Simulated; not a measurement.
## YN (Fm-3m): from the cell to its phonons

Aim: the vibrations of YN (Fm-3m), their spectra, and whether the structure is stable.

Method: DFT PBEsol, scalar-relativistic, plane waves, PAW.

### Step 1. The starting structure

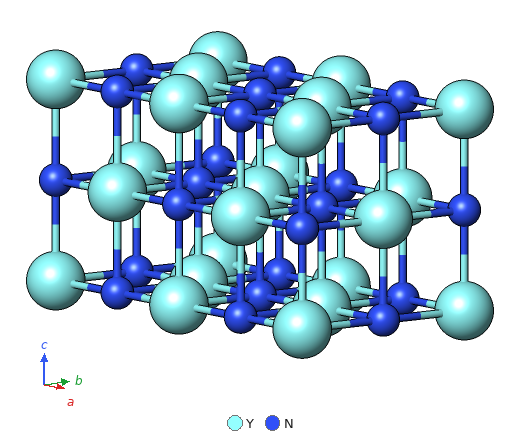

The starting structure, seen from a free direction (yttrium teal, nitrogen blue). 2×1×1 cells are drawn. This picture shows the conventional cell, with its axes. Some periodic images of atoms are drawn too.

As a file:

```cif
data_structure
_symmetry_space_group_name_H-M 'Fm-3m'
_symmetry_Int_Tables_number 225
_cell_length_a 4.8770
_cell_length_b 4.8770
_cell_length_c 4.8770
_cell_angle_alpha 90.000
_cell_angle_beta 90.000
_cell_angle_gamma 90.000
_cell_volume 116.00
loop_
_atom_site_label
_atom_site_type_symbol
_atom_site_symmetry_multiplicity
_atom_site_Wyckoff_symbol
_atom_site_fract_x
_atom_site_fract_y
_atom_site_fract_z
_atom_site_occupancy
Y1 Y 4 a 0.00000 0.00000 0.00000 1
N1 N 4 b 0.50000 0.00000 0.00000 1
```

### Step 2. Bringing the structure to rest

Harmonic phonons are second derivatives at a point where the forces vanish, and they are wanted at zero stress, so atoms and cell are relaxed first.

The input, input.yaml:

```yaml
crystal:
  lattice:
    - [0.0, 2.4385, 2.4385]
    - [2.4385, 0.0, 2.4385]
    - [2.4385, 2.4385, 0.0]
  atoms:
    - { symbol: "Y", position: [0.0, 0.0, 0.0] }
    - { symbol: "N", position: [0.5, 0.5, 0.5] }
kpoints:
  mp_grid: { grid: [12, 12, 12] }
hamiltonian:
  xc: pbesol
scf:
  occupations: { method: gaussian, width: 0.01 }
output:
  forces: true
  stress: true
  eigenvalues: true
  write_density: true
  write_potential: true
  elf: true
  volumetric_format: npy
relax:
  adjacent_minimum: "off"
  f_tol: 0.005
  max_steps: 80
  cell: { stress_tol: 0.05 }
```

The run is started by

```console
$ dft run input.yaml --threads 4 --pin off --max-ram 7168MiB --backend cpu --events-out ev --progress --plain --runs-dir out
```

Numbers of over 12 decimals in the logs are rounded to 6 here.

The log of the run:

```text
Engine: dft, aarch64-unknown-linux-gnu
Pseudopotentials: kind: paw
Pseudopotential: Y, paw, valence charge 11, recommended cutoff 420 eV (normal), Y.paw
Pseudopotential: N, paw, valence charge 5, recommended cutoff 420 eV (normal), N.paw
Functional definition: PBEsol
  exchange = pbesol_x
  correlation = pbesol_c
Crystal: 2 atoms, lattice volume = 29.000 Å³
Basis set: ecut = 420 eV, 537 PW (Γ), exchange–correlation on 48×48×48 points (8 copies of the dense FFT grid, shifted against one another)
Bands: 12, of which v1, the nominal top of the filled ones, is band 8 counted from 1 (7 counted from 0)
Symmetry: 48 space group operations
Space group: Fm-3m (ITA 225), of the structure as read, at distance tolerance 3.1e-5 Å
k-points: 72 of 1728
Non-local potential: Y, projectors of the file, l = 0: 3, l = 1: 2, l = 2: 2, l = 3: 1
Non-local potential: N, projectors of the file, l = 0: 2, l = 1: 2, l = 2: 1
PAW form: soft (Blöchl's): semilocal exchange-correlation on the pseudo side does not see the compensation charge
PAW frozen core: Y, regenerated for the run's functional, and the local potential with it (the file was generated under x = pbe(κ = 0.804, μ = 0.219515), c = pbe(β = 0.066725))
PAW frozen core: N, regenerated for the run's functional, and the local potential with it (the file was generated under x = pbe(κ = 0.804, μ = 0.219515), c = pbe(β = 0.066725))
PAW one-centre angular grid: Y, 590 points (default); XC on 64 Gauss nodes
PAW one-centre angular grid: N, 110 points (default); XC on 64 Gauss nodes
Initial density: superposition of atomic densities (neutral atoms: chi_scale 0, normalization atom), corrected by the library's trained network
Initial wavefunctions: pseudopotential atomic-orbital guess
Functional: x = pbesol(κ = 0.804, μ = 0.123457), c = pbesol(β = 0.046)
SCF iter   1: F=—  HF=-4177.253452 eV  |F-HF|=—  |Δ(HF+E_count)|=         —  Δρ=1.43e-2  dr2=6.99e-2  ethr=1.77e-3  ⟨swp⟩=6.0  Hψ=4649  notcnv=0
preconditioner: auto → none  [insulator: Δε(μ)=0.097 eV  Ē_g=16.910 eV  σ=0.010 eV  W_gap=1.00  n_scr=8 (ndim 8)  ℏωp=25.8 eV  f_vac=0.000  D(μ)=0.00/eV (n_scr^D=0)  ε∞_Penn≈3.3]
SCF iter   2: F=—  HF=-4177.239633 eV  |F-HF|=—  |Δ(HF+E_count)|=   1.38e-2  Δρ=2.57e-3  dr2=2.61e-3  ethr=4.37e-4  ⟨swp⟩=2.0  Hψ=1617  notcnv=0
SCF iter   3: F=—  HF=-4177.239157 eV  |F-HF|=—  |Δ(HF+E_count)|=   4.75e-4  Δρ=5.67e-4  dr2=6.25e-5  ethr=1.63e-5  ⟨swp⟩=2.0  Hψ=1343  notcnv=0
SCF iter   4: F=—  HF=-4177.239162 eV  |F-HF|=—  |Δ(HF+E_count)|=   4.43e-6  Δρ=8.04e-5  dr2=9.56e-7  ethr=3.91e-7  ⟨swp⟩=2.4  Hψ=1201  notcnv=0
iter 5 did not close the SCF: its close was put off for the readings that it lacked (scf_convergence_deferred on its scf_iter line)
SCF iter   5: F=-4177.239162 eV  HF=-4177.239162 eV  |F-HF|=5.96e-9  |Δ(HF+E_count)|=   7.25e-7  Δρ=1.02e-5  dr2=2.43e-8  ethr=5.98e-9  ⟨swp⟩=2.4  Hψ=1415  notcnv=0
SCF iter   6: F=-4177.239162 eV  HF=-4177.239162 eV  |F-HF|=1.17e-10  |Δ(HF+E_count)|=   1.16e-8  Δρ=7.32e-7  dr2=1.57e-10  ethr=1.52e-10  ⟨swp⟩=5.0  Hψ=4246  notcnv=0
SCF 1 converged in 6 iterations: F = -4177.239162 eV  dr2 = 1.57e-10
  greatest PAW one-centre occupation: 0.993 electrons in one spin orbital (limit 2), on the Y atom at site 0 (counted from 0), in its partial waves of l = 0
relax step   1: F+E_penalty+E_count = -4177.23916239 eV  Δ(F+E_penalty+E_count) = +0.000e0 eV  max|allowed force component| = 4.996e-29 eV/Å  Δτ_max = 0.0000 Å  P = -2.130 GPa  Ω = 29.000 Å³  (6 SCF iters, dr2 threshold 1.00e-7 eV, accepted)
Crystal: 2 atoms, lattice volume = 28.244 Å³
Initial density: handed on by an earlier stage of this run
Initial wavefunctions: those handed on with the density
iter 1 solved again at ethr=1.77e-5 eV; its pass at ethr=3.10e-3 eV (dr2=2.83e-3 eV) is discarded
SCF iter   1: F=—  HF=-4177.240598 eV  |F-HF|=—  |Δ(HF+E_count)|=         —  Δρ=3.00e-3  dr2=2.90e-3  ethr=1.77e-5  ⟨swp⟩=1.0  Hψ=6204  notcnv=0
preconditioner: auto → none  [insulator: Δε(μ)=0.087 eV  Ē_g=17.081 eV  σ=0.010 eV  W_gap=1.00  n_scr=8 (ndim 8)  ℏωp=26.1 eV  f_vac=0.000  D(μ)=0.00/eV (n_scr^D=0)  ε∞_Penn≈3.3]
SCF iter   2: F=—  HF=-4177.240028 eV  |F-HF|=—  |Δ(HF+E_count)|=   5.69e-4  Δρ=5.84e-4  dr2=1.28e-4  ethr=1.77e-5  ⟨swp⟩=2.0  Hψ=1324  notcnv=0
SCF iter   3: F=—  HF=-4177.240014 eV  |F-HF|=—  |Δ(HF+E_count)|=   1.47e-5  Δρ=1.13e-4  dr2=2.60e-6  ethr=8.02e-7  ⟨swp⟩=2.0  Hψ=1031  notcnv=0
iter 4 did not close the SCF: its close was put off for the readings that it lacked (scf_convergence_deferred on its scf_iter line)
SCF iter   4: F=-4177.240015 eV  HF=-4177.240015 eV  |F-HF|=5.79e-9  |Δ(HF+E_count)|=   1.11e-6  Δρ=1.09e-5  dr2=1.28e-8  ethr=1.63e-8  ⟨swp⟩=2.2  Hψ=1441  notcnv=0
iter 5 did not close the SCF: its close was put off for the readings that it lacked (scf_convergence_deferred on its scf_iter line)
SCF iter   5: F=-4177.240015 eV  HF=-4177.240015 eV  |F-HF|=2.73e-12  |Δ(HF+E_count)|=   7.58e-9  Δρ=1.30e-6  dr2=1.70e-10  ethr=8.03e-11  ⟨swp⟩=2.8  Hψ=1459  notcnv=0
SCF iter   6: F=-4177.240015 eV  HF=-4177.240015 eV  |F-HF|=1.82e-12  |Δ(HF+E_count)|=  1.09e-11  Δρ=8.36e-8  dr2=1.29e-12  ethr=1.06e-12  ⟨swp⟩=4.0  Hψ=3541  notcnv=0
SCF 2 converged in 6 iterations: F = -4177.240015 eV  dr2 = 1.29e-12
relax step   2: F+E_penalty+E_count = -4177.24001493 eV  Δ(F+E_penalty+E_count) = -8.525e-4 eV  max|allowed force component| = 4.733e-30 eV/Å  Δτ_max = 0.0000 Å  P = +2.484 GPa  Ω = 28.244 Å³  energy of the carried Pulay correction = +1.447e-3 eV  (6 SCF iters, dr2 threshold 2.00e-7 eV, rejected (line search))
Crystal: 2 atoms, lattice volume = 28.646 Å³
iter 1 solved again at ethr=6.03e-6 eV; its pass at ethr=3.10e-3 eV (dr2=9.64e-4 eV) is discarded
SCF iter   1: F=—  HF=-4177.242435 eV  |F-HF|=—  |Δ(HF+E_count)|=         —  Δρ=1.64e-3  dr2=8.83e-4  ethr=6.03e-6  ⟨swp⟩=1.5  Hψ=5779  notcnv=0
preconditioner: auto → none  [insulator: Δε(μ)=0.055 eV  Ē_g=17.004 eV  σ=0.010 eV  W_gap=1.00  n_scr=8 (ndim 8)  ℏωp=26.0 eV  f_vac=0.000  D(μ)=0.00/eV (n_scr^D=0)  ε∞_Penn≈3.3]
SCF iter   2: F=—  HF=-4177.242266 eV  |F-HF|=—  |Δ(HF+E_count)|=   1.69e-4  Δρ=3.20e-4  dr2=3.92e-5  ethr=5.52e-6  ⟨swp⟩=2.0  Hψ=1219  notcnv=0
SCF iter   3: F=—  HF=-4177.242261 eV  |F-HF|=—  |Δ(HF+E_count)|=   4.01e-6  Δρ=6.11e-5  dr2=7.72e-7  ethr=2.45e-7  ⟨swp⟩=2.0  Hψ=1040  notcnv=0
SCF iter   4: F=—  HF=-4177.242263 eV  |F-HF|=—  |Δ(HF+E_count)|=   1.05e-6  Δρ=6.07e-6  dr2=3.99e-9  ethr=4.83e-9  ⟨swp⟩=2.2  Hψ=1437  notcnv=0
SCF iter   5: F=—  HF=-4177.242263 eV  |F-HF|=—  |Δ(HF+E_count)|=   3.39e-9  Δρ=6.66e-7  dr2=4.74e-11  ethr=2.49e-11  ⟨swp⟩=2.1  Hψ=1439  notcnv=0
SCF iter   6: F=-4177.242263 eV  HF=-4177.242263 eV  |F-HF|=9.09e-13  |Δ(HF+E_count)|=  9.09e-13  Δρ=2.28e-8  dr2=5.28e-14  ethr=1.00e-12  ⟨swp⟩=4.9  Hψ=3106  notcnv=0
SCF 3 converged in 6 iterations: F = -4177.242263 eV  dr2 = 5.28e-14
relax step   3: F+E_penalty+E_count = -4177.24226255 eV  Δ(F+E_penalty+E_count) = -3.100e-3 eV  max|allowed force component| = 6.048e-30 eV/Å  Δτ_max = 0.0000 Å  P = -0.046 GPa  Ω = 28.646 Å³  energy of the carried Pulay correction = +6.726e-4 eV  (6 SCF iters, accepted)
[...]
relax step   4: F+E_penalty+E_count = -4177.24161324 eV  Δ(F+E_penalty+E_count) = +6.493e-4 eV  max|allowed force component| = 5.193e-30 eV/Å  Δτ_max = 0.0000 Å  P = -0.083 GPa  Ω = 28.646 Å³  stress off target by 8.30e-2 GPa  SCF on the basis re-selected at this cell (its energy is not comparable with the rows above)  (8 SCF iters)
[...]
relax step   5: F+E_penalty+E_count = -4177.24164261 eV  Δ(F+E_penalty+E_count) = -2.937e-5 eV  max|allowed force component| = 5.489e-30 eV/Å  Δτ_max = 0.0000 Å  P = -0.001 GPa  Ω = 28.633 Å³  energy of the carried Pulay correction = +2.580e-5 eV  (7 SCF iters, accepted)
iter 1 solved again at ethr=4.31e-8 eV; its pass at ethr=3.10e-3 eV (dr2=6.90e-6 eV) is discarded
SCF iter   1: F=—  HF=-4177.241605 eV  |F-HF|=—  |Δ(HF+E_count)|=         —  Δρ=3.29e-6  dr2=8.83e-10  ethr=4.31e-8  ⟨swp⟩=3.0  Hψ=7316  notcnv=0
eigensolver tolerance schedule: the retry pair's looser diagonalisation over-reported the residual by 7820.05 of it (diagonalisation noise at 0.12 of the residual, at the tolerance the schedule requests for it); recorded, not acted on — ethr = c·dr2/N_el stays at c = 1.0e-1
SCF iter   2: F=—  HF=-4177.241606 eV  |F-HF|=—  |Δ(HF+E_count)|=   1.30e-6  Δρ=1.47e-6  dr2=1.34e-10  ethr=5.52e-12  ⟨swp⟩=2.2  Hψ=1464  notcnv=0
iter 3 did not close the SCF: its close was put off for the readings that it lacked (scf_convergence_deferred on its scf_iter line)
SCF iter   3: F=-4177.241606 eV  HF=-4177.241606 eV  |F-HF|=4.64e-11  |Δ(HF+E_count)|=  1.64e-10  Δρ=6.71e-7  dr2=1.77e-11  ethr=1.00e-12  ⟨swp⟩=1.0  Hψ=873  notcnv=0
iter 4 did not close the SCF: its close was put off for the readings that it lacked (scf_convergence_deferred on its scf_iter line)
SCF iter   4: F=-4177.241606 eV  HF=-4177.241606 eV  |F-HF|=0.00e0  |Δ(HF+E_count)|=  4.91e-11  Δρ=4.17e-8  dr2=6.43e-13  ethr=1.00e-12  ⟨swp⟩=1.0  Hψ=864  notcnv=0
iter 5 did not close the SCF: its close was put off for the readings that it lacked (scf_convergence_deferred on its scf_iter line)
SCF iter   5: F=-4177.241606 eV  HF=-4177.241606 eV  |F-HF|=1.82e-12  |Δ(HF+E_count)|=    0.00e0  Δρ=1.06e-8  dr2=3.71e-14  ethr=1.00e-12  ⟨swp⟩=1.0  Hψ=864  notcnv=0
iter 6 did not close the SCF: its close was put off for the readings that it lacked (scf_convergence_deferred on its scf_iter line)
SCF iter   6: F=-4177.241606 eV  HF=-4177.241606 eV  |F-HF|=1.82e-12  |Δ(HF+E_count)|=    0.00e0  Δρ=1.25e-9  dr2=4.99e-16  ethr=1.00e-12  ⟨swp⟩=1.0  Hψ=864  notcnv=0
SCF iter   7: F=-4177.241606 eV  HF=-4177.241606 eV  |F-HF|=1.82e-12  |Δ(HF+E_count)|=  1.82e-12  Δρ=2.78e-10  dr2=2.52e-17  ethr=1.00e-12  ⟨swp⟩=1.8  Hψ=2186  notcnv=0
SCF 6 converged in 7 iterations: F = -4177.241606 eV  dr2 = 2.52e-17
relax step   6: F+E_penalty+E_count = -4177.24160594 eV  Δ(F+E_penalty+E_count) = +3.667e-5 eV  max|allowed force component| = 5.686e-30 eV/Å  Δτ_max = 0.0000 Å  P = -0.002 GPa  Ω = 28.633 Å³  stress off target by 2.21e-3 GPa  SCF on the basis re-selected at this cell (its energy is not comparable with the rows above)  (7 SCF iters)
basis re-selected at this cell: Δ(F+E_penalty+E_count) = +3.667e-5 eV, ΔP = -0.001 GPa vs the last step (what re-selecting the basis moved, of the pressure what is left beyond the Pulay correction that the steps carried, after the strain that the cell walked since its last selection, with what the two solves' SCF thresholds leave and, on support functions, any second-order correction that the steps lacked; it is no m [...]
SCF converged after 7 iterations
Free energy (F): -4177.241606 eV
Harris-Foulkes:  -4177.241606 eV  (|F-HF|=1.82e-12)
Internal energy: -4177.241606 eV  (E = F + TS)
E sigma→0 (E₀):  -4177.241606 eV
Fermi energy:    12.139419 eV
--- Per-component energies (eV) ---
  E_band       = -46.448842
  E_kinetic    = 437.397907
  E_local      = -594.514543  (includes V_loc(G=0)·N_el)
  E_nonlocal   = 96.557941
  E_hartree    = 182.345769
  E_xc         = -233.606550
  E_vxc        = -277.327254  (∫ρ·V_xc dr)
  E_paw        = -2895.465342  (= ΣΔE_a)
  E_vpaw       = -73.254526  (= ΣTr[D̂ρ^β])
  E_aug_tail   = 0.000094  (compensation charges beyond the density's cutoff)
  E_ewald      = -1170.133754
  E_core_change = 0.176872  (= ΣΔE_core)
  E_smearing   = -0.000000  (= −TS)
  E_closure    = 0.000000  (closes the sum)
  Σ components = -4177.241606   (vs F -4177.241606, Δ=0.00e0)
--- Forces (eV/Å), atoms counted from 1 ---
  atom   1  Y     -0.00000000     0.00000000     0.00000000
  atom   2  N      0.00000000     0.00000000     0.00000000
  max |Σ_I F_I| component: 1.07e-29 eV/Å
--- Stress (GPa, compression-positive) ---
       -0.002205      -0.000000      -0.000000
       -0.000000      -0.002205       0.000000
        0.000000       0.000000      -0.002205
  P = ⅓ Tr σ = -0.0022 GPa (-0.022 kbar)
--- Band table (eV; the first three rows and the last of 72) ---
  k-point 0: bands = [... 4 lower, -0.7896, 12.1017, 12.1017, 12.1017, 15.2296, 15.2296, 15.2296, 16.3730]
  k-point 1: bands = [... 4 lower, -0.6580, 11.6374, 11.8470, 11.8470, 15.2886, 15.4086, 15.4086, 16.7892]
  k-point 2: bands = [... 4 lower, -0.3078, 10.6564, 11.2820, 11.2820, 15.4312, 15.8938, 15.8938, 17.7483]
  k-point 71: bands = [... 4 lower, 0.1644, 9.8926, 10.5532, 10.5532, 16.1191, 16.1191, 19.6155, 20.2292]
--- Relaxed structure (4 steps of the walk, 3 accepted, 2 SCFs on fresh bases) ---
  F+E_penalty+E_count = -4177.24160594 eV   max|allowed force component| = 5.686e-30 eV/Å   (the final SCF, on the basis selected at the relaxed cell)
  cell:  # Å, volume = 28.6325 Å³
    - [0, 2.428156, 2.428156]
    - [2.428156, 0, 2.428156]
    - [2.428156, 2.428156, 0.0]
  atoms:
    - { symbol: Y, position: [0, 0, 0] }
    - { symbol: N, position: [0.5, 0.5, 0.5] }
```

The job ended after 3.1 s (4 threads of Arm Neoverse V1, shared host; peak memory 0.33 GiB).

Relaxation path:

| step | energy less that of the first step (eV) | largest force component (eV/Å) | pressure (GPa) | volume (Å³) |
| --- | --- | --- | --- | --- |
| 1 | 0.0000 | 0.0000 | -2.13 | 29.00 |
| 2 | -0.0009 | 0.0000 | 2.48 | 28.24 |
| 3 | -0.0031 | 0.0000 | -0.05 | 28.65 |
| 4* | -0.0025 | 0.0000 | -0.08 | 28.65 |
| 5 | -0.0025 | 0.0000 | 0.00 | 28.63 |
| 6* | -0.0024 | 0.0000 | 0.00 | 28.63 |

Relaxation steps marked * repeat the geometry before them on a plane-wave basis chosen anew for their cell, so energy and pressure can jump there. Relaxation step 2 was tried and not accepted.

The run keeps the 48 symmetry operations that it works with, so distortions that break them were not tested.

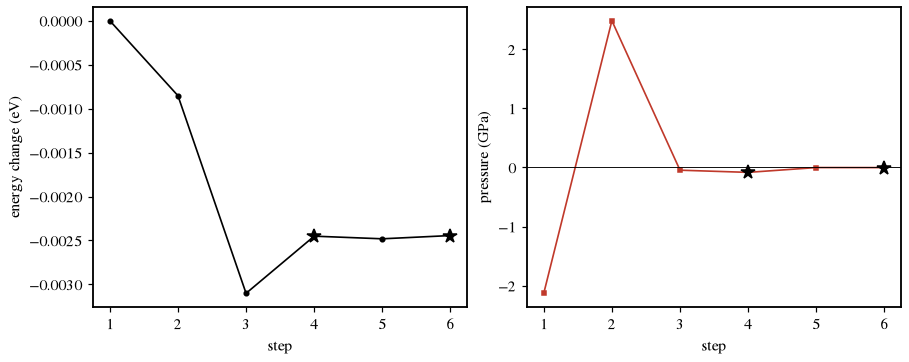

Energy and pressure along the relaxation. Stars mark steps on a basis chosen anew.

| conventional cell, symmetrised | before | after | change |
| --- | --- | --- | --- |
| a (Å) | 4.877 | 4.856 | -0.4 % |
| b (Å) | 4.877 | 4.856 | -0.4 % |
| c (Å) | 4.877 | 4.856 | -0.4 % |
| volume (Å³/atom) | 14.50 | 14.32 | -1.3 % |

Final coordinates:

```xyz
2
Lattice="0.0000 2.4282 2.4282 2.4282 0.0000 2.4282 2.4282 2.4282 0.0000" Properties=species:S:1:pos:R:3 pbc="T T T"
Y     0.0000    0.0000    0.0000
N     2.4282    2.4282    2.4282
```

Numbers from this step:

```
pressure           : -0.002205 GPa
volume per atom    : 14.32 Å³
gap on the k-mesh  : 0.07552 eV
direct gap on mesh : 0.4496 eV
```

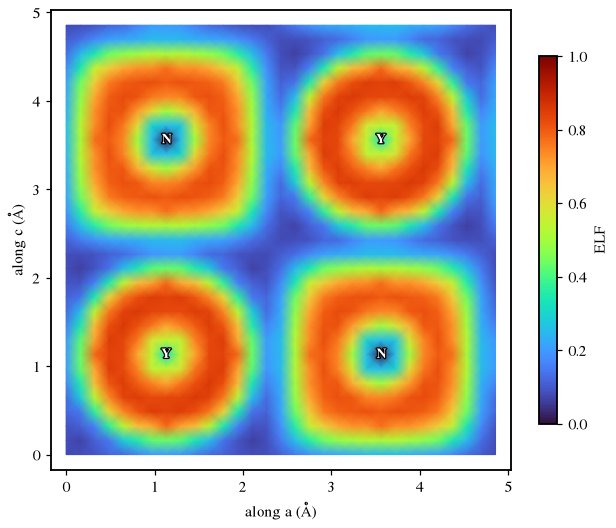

ELF in the ac plane of the conventional cell at fractional y = 0.000, with atoms of Y and N within 0.2 Å of it. It is the smooth field of the valence electrons, not physical close to the nuclei. The map starts off the cell's origin, so that atoms lie inside it.

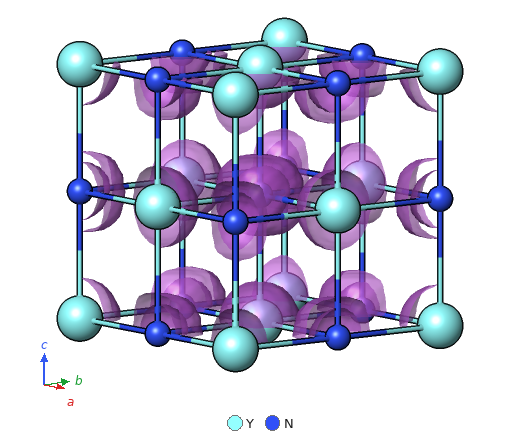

Surface of ELF = 0.78.

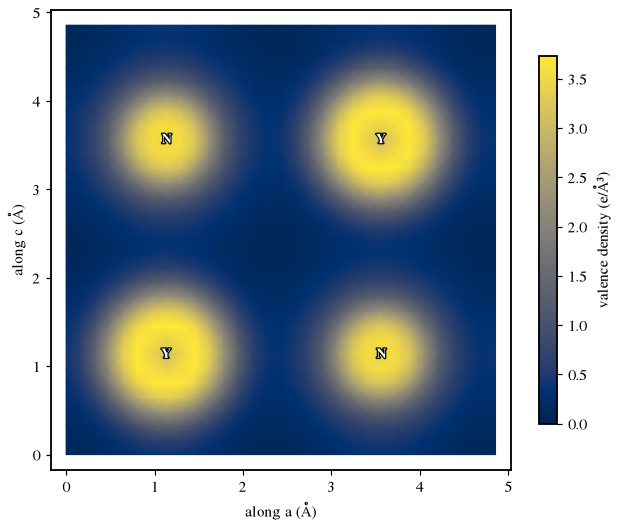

Valence density in the ac plane of the conventional cell at fractional y = 0.000, with atoms of Y and N within 0.2 Å of it. It is the smooth field of the valence electrons, not physical close to the nuclei. The map starts off the cell's origin, so that atoms lie inside it.

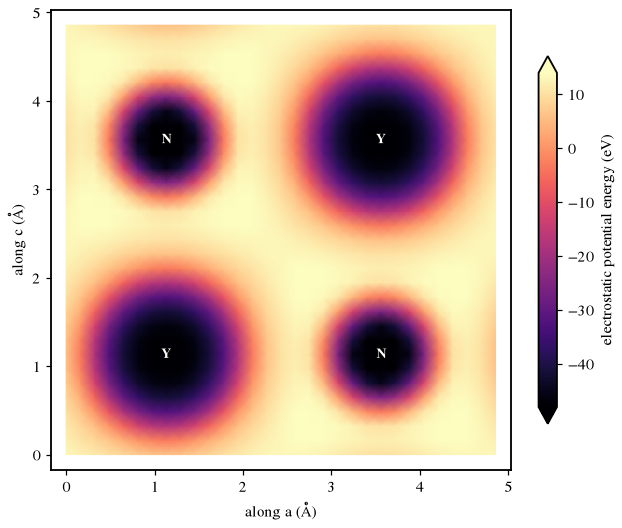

Electrostatic potential energy in the ac plane of the conventional cell at fractional y = 0.000, with atoms of Y and N within 0.2 Å of it. With pseudopotentials it is smooth inside the atoms' cores, unlike the true potential. The map starts off the cell's origin, so that atoms lie inside it.

In this step the volume went from 14.50 to 14.32 Å³/atom.

### Step 3. Relaxing to small forces for the phonons

Phonons need a cell at rest on their own settings, so the relaxation is repeated with tight tolerances on forces and stress on the k mesh and occupations of the first response run.

input.yaml, the sections that differ from step 2:

```yaml
crystal:
  lattice:
    - [0.0, 2.4281564098, 2.4281564098]
    - [2.4281564098, 0.0, 2.4281564098]
    - [2.4281564098, 2.4281564098, 0.0]
  atoms:
    - { symbol: "Y", position: [0.0, 0.0, 0.0] }
    - { symbol: "N", position: [0.5, 0.5, 0.5] }
output:
  forces: true
  stress: true
  eigenvalues: true
relax:
  adjacent_minimum: "off"
  f_tol: 0.001
  max_steps: 60
  cell: { stress_tol: 0.01 }
# kpoints, hamiltonian, scf: as in step 2
```

The log of the run:

```text
[...]
Crystal: 2 atoms, lattice volume = 28.633 Å³
Basis set: ecut = 420 eV, 537 PW (Γ), exchange–correlation on 48×48×48 points (8 copies of the dense FFT grid, shifted against one another)
Bands: 12, of which v1, the nominal top of the filled ones, is band 8 counted from 1 (7 counted from 0)
Symmetry: 48 space group operations
[...]
k-points: 72 of 1728
[...]
k-point 71: bands = [... 4 lower, 0.1644, 9.8926, 10.5532, 10.5532, 16.1191, 16.1191, 19.6155, 20.2292]
--- Relaxed structure (1 steps of the walk, 1 accepted, 1 SCFs on fresh bases) ---
[...]
cell:  # Å, volume = 28.6325 Å³
    - [0.0, 2.4281564098, 2.4281564098]
    - [2.4281564098, 0.0, 2.4281564098]
    - [2.4281564098, 2.4281564098, 0.0]
  atoms:
    - { symbol: Y, position: [0.0, 0.0, 0.0] }
    - { symbol: N, position: [0.500000, 0.500000, 0.500000] }
[key lines of the parts left out:]
SCF converged after 8 iterations
Free energy (F): -4177.241606 eV
Fermi energy:    12.139419 eV
P = ⅓ Tr σ = -0.0022 GPa (-0.022 kbar)
```

Elapsed: 1.2 s, on 4 threads; peak memory 0.32 GiB.

Little changed from the start: no atom moved by 0.005 Å and no cell edge by 0.1 %.

The forces vanish by symmetry and the pressure is -0.002 GPa, within the tolerances set. The cell now holds 14.32 Å³/atom.

(Continued in part 2 of 3.)

[Logs are printed without paths, hosts, clocks, repeated set-up lines and the standing remarks that a program may print on its own settings, such as how far it seeks lower states.]

[Hosts, paths, dates, database ids (printed as entryN), source tags and the programs' standing remarks are cut or masked in the printed files.]
